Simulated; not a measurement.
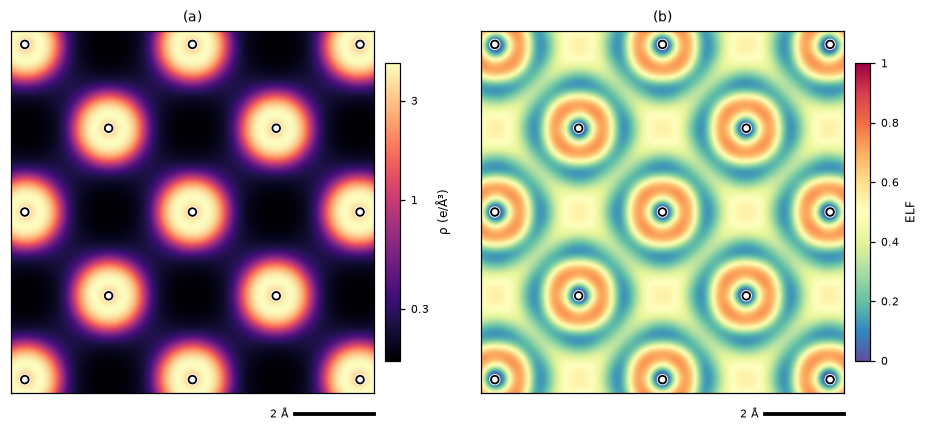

Figure. Ta. (a) valence electron density; (b) ELF on the (010) plane of the conventional cell. Circles mark the nuclei in the plane (Ta).

Space group Fm-3m; computed pressure about −9 GPa in this cell.

Computed with an electronic-structure code, Kohn-Sham DFT of a periodic cell, PBEsol, built-in PAW.

The density is the valence pseudo-density of a PAW calculation; it isn't the true density close to the nuclei.

```
Ta
1.0
     4.24795    0.00000    0.00000
     0.00000    4.24795    0.00000
     0.00000    0.00000    4.24795
Ta
4
Direct
  0.00000 0.00000 0.00000
  0.50000 0.50000 0.00000
  0.50000 0.00000 0.50000
  0.00000 0.50000 0.50000
```

### Interpret the plot.

Atoms in the plane: Ta.
Ta–Ta (3.00 Å): ρ at the midpoint is about 0.26 e/Å³; the ELF is about 0.30 at the midpoint.
Between the atoms the lowest density in this plane is 0.17 e/Å³.
The features right at Ta lie inside the PAW spheres, where the map follows smoothed inner orbitals and isn't to be read closely.

### Metal or insulator at this level of theory?

It is metallic or semimetallic at this level of theory: no gap opens.

Timing: a run of the PBEsol single point behind this took 2.3 s of wall time on one thread of Intel Xeon at 2.3 GHz, with a peak memory of 0.31 GiB. The command was `dft run input.yaml --threads 1 --pin off --max-ram 3584MiB --backend cpu --events-out ev --progress --plain --runs-dir out`. The host was shared, and the program was a development build.
